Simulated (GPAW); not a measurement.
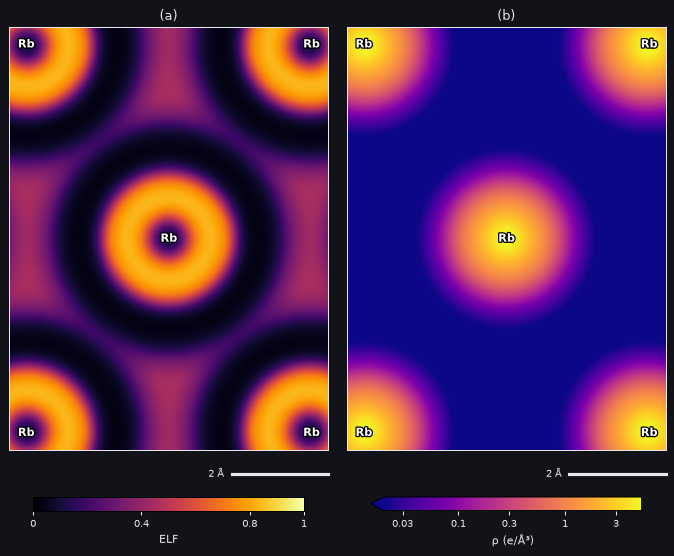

*Rb. (a) electron localisation function; (b) valence pseudo-density on the (011) plane of the conventional cell.*

Space group I4/mmm; a structure from a database of computed crystals, not necessarily the ambient phase.

Level of theory: GPAW 26.7.0, GPAW Kohn-Sham DFT of a periodic cell, PBE, GPAW PAW data sets (gpaw-data 1.2.1).

The density is the valence pseudo-density of a PAW calculation; it isn't the true density close to the nuclei.

**Describe what can be read from this map.**

- The section cuts through Rb sites.
- Rb–Rb (4.99 Å): ρ at the midpoint is about 0.01 e/Å³; the ELF is about 0.20 at the midpoint: no localised pair shows between them.
- Between the atoms the lowest density in this plane is 0.01 e/Å³.
- The features right at Rb lie inside the PAW spheres, where the map follows smoothed inner orbitals and isn't to be read closely.

The PBE single point behind this took 18 s of wall time on one thread of Intel Xeon Platinum 8488C (Sapphire Rapids). The host was shared, so the time is rough.
